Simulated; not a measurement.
**AlH (singlet): correlated methods under varied settings at distance Al1–H2 = 1.665 Å**

What do other methods and options give for AlH (singlet) at this geometry, and how long do they take?

Computed with an electronic-structure code, Gaussian basis. Level: the settings change from run to run.

17 further runs of the same task are left out: 10 that didn't finish, 7 set aside as unsound or not needed.

### Step 1. The system

The geometry derives from a PBE0/def2-TZVP stationary point (not a proven minimum). One bond is set to the value named and the two fragments are kept rigid.

2 atoms, charge 0, spin multiplicity 1.

Atoms are counted from 1 here; the program's logs count them from 0.

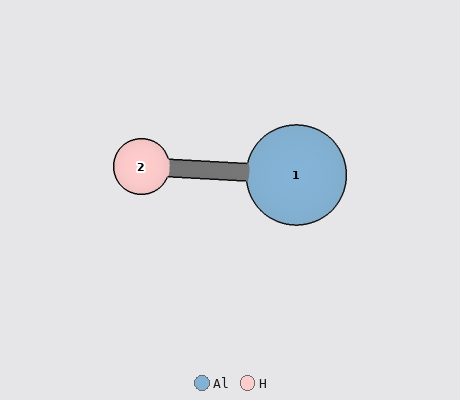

The structure; aluminium light blue, hydrogen pink; atoms are numbered from 1 in the order of the file.

### Step 2. BCCD on UHF/6-31G*

Input file in.yaml:

```yaml
crystal:
  periodic: [false, false, false]
  atoms:
    - {symbol: Al, position_ang: [0.000000, 0.000000, 0.000000]}
    - {symbol: H, position_ang: [0.000000, 0.000000, 1.664886]}
basis:
  gaussian: {orbitals: "6-31G*"}
magnetization: {spin_polarized: true, initial_magnetization: 0}
correlation: {method: bccd, electrons: outside_noble_gas, diis_vectors: 12}
scf: {lower_state_search: off}
```

Launch:

```console
$ dft run in.yaml --threads 1 --pin off --events-out ev --progress --plain --max-ram 2393MiB
```

Log, cut to the lines that bear on the results:

```text
Functional definition: HF
  name "HF"
  cite "Fock, Z. Phys. 61, 126 (1930) doi:10.1007/BF01340294"
  parent pbe
[...]
197 factors; integrals over basis functions are off by at most 7.4e-4 eV
[...]
mean field -6597.07201555 eV, -242.4379249155 hartree, gradient 2.7e-6 eV, S^2 0.000000; 0 other end points of the search recorded, 0 dependent functions left out
5 core orbitals not correlated: weight in the atoms' cores, before any rotation towards them, 1.000 or more for the frozen orbitals, at most 0.000 for the correlated occupied ones
reference -6597.07201555 eV, -242.4379249155 hartree; 2, 2 occupied and 14, 14 virtual orbitals, 197 factors
second order -1.14171528 eV of doubles, -0.00000000 eV of singles
cycle   1  -1.46595839 eV  change   -3.2e-1 eV  update   6.5e-2
[...]
cycle  10  -1.66648455 eV  change    3.4e-7 eV  update   4.0e-7
Total energy: -6598.73850010 eV, -242.4991670930 hartree
Checks for a lower state left out: stability, starts, cluster_reference, orbital_swaps, neighbouring_geometries, increment
```

Wall time 0.21 s (1 thread of Arm Neoverse V2, shared host).

From the report: ⟨S²⟩ of the determinant 0.000 (pure singlet: 0.00); correlation -1.6665 eV; largest double amplitude 0.09.

### Step 3. BCCD on UHF/cc-pVDZ

Input file in.yaml:

```yaml
crystal:
  periodic: [false, false, false]
  atoms:
    - {symbol: Al, position_ang: [0.000000, 0.000000, 0.000000]}
    - {symbol: H, position_ang: [0.000000, 0.000000, 1.664886]}
basis:
  gaussian: {orbitals: cc-pVDZ}
magnetization: {spin_polarized: true, initial_magnetization: 0}
correlation: {method: bccd, electrons: outside_noble_gas, diis_vectors: 4}
```

The command is unchanged.

Log, cut to the lines that bear on the results:

```text
Functional definition: HF
  name "HF"
  cite "Fock, Z. Phys. 61, 126 (1930) doi:10.1007/BF01340294"
  parent pbe
[...]
224 factors; integrals over basis functions are off by at most 1.0e-3 eV
[...]
mean field -6597.51699910 eV, -242.4542777594 hartree, gradient 4.2e-6 eV, S^2 0.134615; 7 other end points of the search recorded, 0 dependent functions left out
determinant -6597.51699910 eV, -242.4542777594 hartree, with singles and doubles -6599.50718563 eV, -242.5274157654 hartree
determinant -6595.55332990 eV, -242.3821142474 hartree, with singles and doubles -6597.26609567 eV, -242.4450572284 hartree
5 core orbitals not correlated: weight in the atoms' cores, before any rotation towards them, 1.000 or more for the frozen orbitals, at most 0.000 for the correlated occupied ones
reference -6597.51699910 eV, -242.4542777594 hartree; 2, 2 occupied and 16, 16 virtual orbitals, 224 factors
second order -1.32029018 eV of doubles, -0.00000000 eV of singles
cycle   1  -2.01852812 eV  change   -2.8e-2 eV  update   1.6e-2
[...]
cycle  14  -1.99416125 eV  change   -9.9e-9 eV  update   1.4e-6
Total energy: -6599.51116035 eV, -242.5275618335 hartree
```

Run time: 0.42 s. Hardware: 1 thread of Arm Neoverse V2, shared host.

From the report: ⟨S²⟩ of the determinant 0.135 (pure singlet: 0.00); correlation -1.9942 eV; largest double amplitude 0.10.

### Step 4. CCSD on UHF/6-31++G**

Input file in.yaml:

```yaml
crystal:
  periodic: [false, false, false]
  atoms:
    - {symbol: Al, position_ang: [0.000000, 0.000000, 0.000000]}
    - {symbol: H, position_ang: [0.000000, 0.000000, 1.664886]}
basis:
  gaussian: {orbitals: "6-31++G**"}
magnetization: {spin_polarized: true, initial_magnetization: 0}
hamiltonian: {pseudopotentials: {relativity: none}}
correlation: {method: ccsd, electrons: outside_noble_gas, diis_vectors: 2}
```

The command is unchanged.

Log, cut to the lines that bear on the results:

```text
Functional definition: HF
  name "HF"
  cite "Fock, Z. Phys. 61, 126 (1930) doi:10.1007/BF01340294"
  parent pbe
[...]
238 factors; integrals over basis functions are off by at most 1.8e-3 eV
[...]
mean field -6597.13131830 eV, -242.4401042514 hartree, gradient 2.2e-6 eV, S^2 0.083997; 6 other end points of the search recorded, 0 dependent functions left out
determinant -6597.13131830 eV, -242.4401042514 hartree, with singles and doubles -6598.98829077 eV, -242.5083467307 hartree
determinant -6595.12591861 eV, -242.3664071719 hartree, with singles and doubles -6596.74426056 eV, -242.4258801416 hartree
determinant -6597.12798278 eV, -242.4399816732 hartree, with singles and doubles -6598.99694447 eV, -242.5086647483 hartree
determinant -6597.13131830 eV, -242.4401042514 hartree, with singles and doubles -6598.99076798 eV, -242.5084377667 hartree
determinant -6597.12798278 eV, -242.4399816732 hartree, with singles and doubles -6598.99137553 eV, -242.5084600937 hartree
[...]
5 core orbitals not correlated: weight in the atoms' cores, before any rotation towards them, 1.000 or more for the frozen orbitals, at most 0.000 for the correlated occupied ones
reference -6597.12798278 eV, -242.4399816732 hartree; 2, 2 occupied and 22, 22 virtual orbitals, 238 factors
second order -1.32892535 eV of doubles, -0.00000000 eV of singles
cycle   1  -1.86339135 eV  change    1.4e-6 eV  update   1.6e-6
Total energy: -6598.99137413 eV, -242.5084600423 hartree
```

Wall time 0.51 s (1 thread of Arm Neoverse V2, shared host).

From the report: ⟨S²⟩ of the determinant 0.000 (pure singlet: 0.00); correlation -1.8634 eV; T1 0.017; largest double amplitude 0.07.

### Step 5. CCSD on UHF/STO-3G

Input file in.yaml:

```yaml
crystal:
  periodic: [false, false, false]
  atoms:
    - {symbol: Al, position_ang: [0.000000, 0.000000, 0.000000]}
    - {symbol: H, position_ang: [0.000000, 0.000000, 1.664886]}
basis:
  gaussian: {orbitals: STO-3G}
magnetization: {spin_polarized: true, initial_magnetization: 0}
correlation: {method: ccsd, electrons: outside_noble_gas}
```

Same command.

Log, cut to the lines that bear on the results:

```text
Functional definition: HF
  name "HF"
  cite "Fock, Z. Phys. 61, 126 (1930) doi:10.1007/BF01340294"
  parent pbe
[...]
102 factors; integrals over basis functions are off by at most 1.2e-5 eV
[...]
mean field -6516.98507733 eV, -239.4947842207 hartree, gradient 1.4e-6 eV, S^2 0.000000; 3 other end points of the search recorded, 0 dependent functions left out
5 core orbitals not correlated: weight in the atoms' cores, before any rotation towards them, 1.000 or more for the frozen orbitals, at most 0.000 for the correlated occupied ones
reference -6516.98507733 eV, -239.4947842207 hartree; 2, 2 occupied and 3, 3 virtual orbitals, 102 factors
second order -0.72138076 eV of doubles, -0.00000000 eV of singles
cycle   1  -0.99416833 eV  change   -2.7e-1 eV  update   5.8e-2
[...]
cycle   9  -1.19657287 eV  change    1.0e-7 eV  update   3.4e-8
Total energy: -6518.18165019 eV, -239.5387574624 hartree
```

Run time: 0.12 s. Hardware: 1 thread of Arm Neoverse V2, shared host.

From the report: ⟨S²⟩ of the determinant 0.000 (pure singlet: 0.00); correlation -1.1966 eV; T1 0.011; largest double amplitude 0.10.

### Step 6. CCSD/def2-SVP

in.yaml: that of step 5 with these lines changed.

```diff
@@ -6,4 +6,7 @@
 basis:
-  gaussian: {orbitals: STO-3G}
+  gaussian: {orbitals: def2-SVP, point_charges: [{charge: -1.00, position_ang: [4.227, -0.279, 0.413]}]}
 magnetization: {spin_polarized: true, initial_magnetization: 0}
+hamiltonian: {xc: {name: B3LYP}}
 correlation: {method: ccsd, electrons: outside_noble_gas}
+scf: {lower_state_search: off}
+output: {forces: true}
```

The command is unchanged.

Log, cut to the lines that bear on the results:

```text
Functional definition: B3LYP
  name "B3LYP"
  cite "Stephens, Devlin, Chabalowski & Frisch, J. Phys. Chem. 98, 11623 (1994) doi:10.1021/j100096a001"
  cite "Becke, Phys. Rev. A 38, 3098 (1988) doi:10.1103/PhysRevA.38.3098"
  cite "Lee, Yang & Parr, Phys. Rev. B 37, 785 (1988) doi:10.1103/PhysRevB.37.785"
  cite "Vosko, Wilk & Nusair, Can. J. Phys. 58, 1200 (1980) doi:10.1139/p80-159"
[...]
211 factors; integrals over basis functions are off by at most 1.4e-3 eV
[...]
mean field -6610.40855636 eV, -242.9280337503 hartree, gradient 4.2e-6 eV, S^2 0.000000; 0 other end points of the search recorded, 0 dependent functions left out
5 core orbitals not correlated: weight in the atoms' cores, before any rotation towards them, 1.000 or more for the frozen orbitals, at most 0.000 for the correlated occupied ones
reference -6595.47093264 eV, -242.3790862039 hartree; 2, 2 occupied and 16, 16 virtual orbitals, 211 factors
second order -1.39697035 eV of doubles, -0.05476413 eV of singles
cycle   1  -1.78021123 eV  change   -3.3e-1 eV  update   6.0e-2
[...]
cycle  12  -1.96136144 eV  change    5.7e-7 eV  update   2.8e-7
[...]
Total energy: -6597.43229408 eV, -242.4511649072 hartree
Atom 0 at     0.000000     0.000000     0.000000 Å, force     0.234882    -0.015503     0.228184 eV/Å
Atom 1 at     0.000000     0.000000     1.664886 Å, force    -0.033233     0.002194    -0.195392 eV/Å
Dipole moment:     0.262401    -0.017320    -0.006165 e Å
Checks for a lower state left out: starts, cluster_reference, orbital_swaps, neighbouring_geometries, increment
```

Run time: 0.78 s. Hardware: 1 thread of Arm Neoverse V2, shared host.

From the report: ⟨S²⟩ of the determinant 0.000 (pure singlet: 0.00); correlation -1.9614 eV; T1 0.014; largest double amplitude 0.10. The orbitals are Kohn-Sham ones, so correlation energy and T1 don't compare with those on Hartree-Fock orbitals.

### Step 7. CCSD(T) on RHF/aug-cc-pVDZ

Input file in.yaml:

```yaml
crystal:
  periodic: [false, false, false]
  atoms:
    - {symbol: Al, position_ang: [0.000000, 0.000000, 0.000000]}
    - {symbol: H, position_ang: [0.000000, 0.000000, 1.664886]}
basis:
  gaussian: {orbitals: aug-cc-pVDZ}
magnetization: {spin_polarized: false}
correlation: {method: ccsd_t, electrons: outside_noble_gas}
accuracy: high
output: {forces: true}
```

Same command.

Log, cut to the lines that bear on the results:

```text
Functional definition: HF
  name "HF"
  cite "Fock, Z. Phys. 61, 126 (1930) doi:10.1007/BF01340294"
  parent pbe
[...]
623 factors; integrals over basis functions are off by at most 3.6e-9 eV
[...]
mean field -6597.51964758 eV, -242.4543750890 hartree, gradient 2.0e-8 eV, S^2 0.000000; 3 other end points of the search recorded, 0 dependent functions left out; unrestricted orbitals would lower it
[...]
determinant -6597.51964758 eV, -242.4543750890 hartree, with singles and doubles -6599.61416763 eV, -242.5313472813 hartree
determinant -6590.99788980 eV, -242.2147049113 hartree, with singles and doubles -6593.41677147 eV, -242.3035971731 hartree
5 core orbitals not correlated: weight in the atoms' cores, before any rotation towards them, 1.000 or more for the frozen orbitals, at most 0.000 for the correlated occupied ones
reference -6597.51964758 eV, -242.4543750890 hartree; 2, 2 occupied and 29, 29 virtual orbitals, 623 factors
second order -1.47201697 eV of doubles, -0.00000000 eV of singles
cycle   1  -2.07630714 eV  change   -3.0e-2 eV  update   1.5e-2
[...]
cycle  20  -2.08050028 eV  change  -5.0e-11 eV  update  1.4e-10
perturbative correction -0.03087742 eV, -0.0011347243 hartree
[...]
Total energy: -6599.63102528 eV, -242.5319667885 hartree
Atom 0 at     0.000000     0.000000     0.000000 Å, force     0.000000     0.000000    -0.048631 eV/Å
Atom 1 at     0.000000     0.000000     1.664886 Å, force    -0.000000    -0.000000     0.048631 eV/Å
Dipole moment:    -0.000000    -0.000000    -0.037263 e Å
```

Wall time 0.93 s (1 thread of Arm Neoverse V2, shared host).

From the report: correlation -2.1114 eV; T1 0.013; largest double amplitude 0.05.

### Step 8. The runs in one table

| level | correlated | functions | energy (eV) | time |
| --- | --- | --- | --- | --- |
| BCCD on UHF/6-31G* | outside noble gas | 21 | -6598.7385 | 0.21 s |
| BCCD on UHF/cc-pVDZ | outside noble gas | 23 | -6599.5112 | 0.42 s |
| CCSD on UHF/6-31++G** | outside noble gas | 29 | -6598.9914 | 0.51 s |
| CCSD on UHF/STO-3G | outside noble gas | 10 | -6518.1817 | 0.12 s |
| CCSD/def2-SVP (beside a point charge, on B3LYP orbitals) | outside noble gas | 23 | -6597.4323 | 0.78 s |
| CCSD(T) on RHF/aug-cc-pVDZ | outside noble gas | 36 | -6599.6310 | 0.93 s |

### Step 9. What came out

| quantity | value |
| --- | --- |
| runs | 6 |
| quickest | CCSD on UHF/STO-3G, 0.12 s |
| slowest | CCSD(T) on RHF/aug-cc-pVDZ, 0.93 s |

What this shows: Total energies in different bases, with other cores or another treatment of relativity can't be set against each other. CCSD(T) on RHF/aug-cc-pVDZ took 8 times as long as CCSD on UHF/STO-3G; the jobs differ in more than the method.
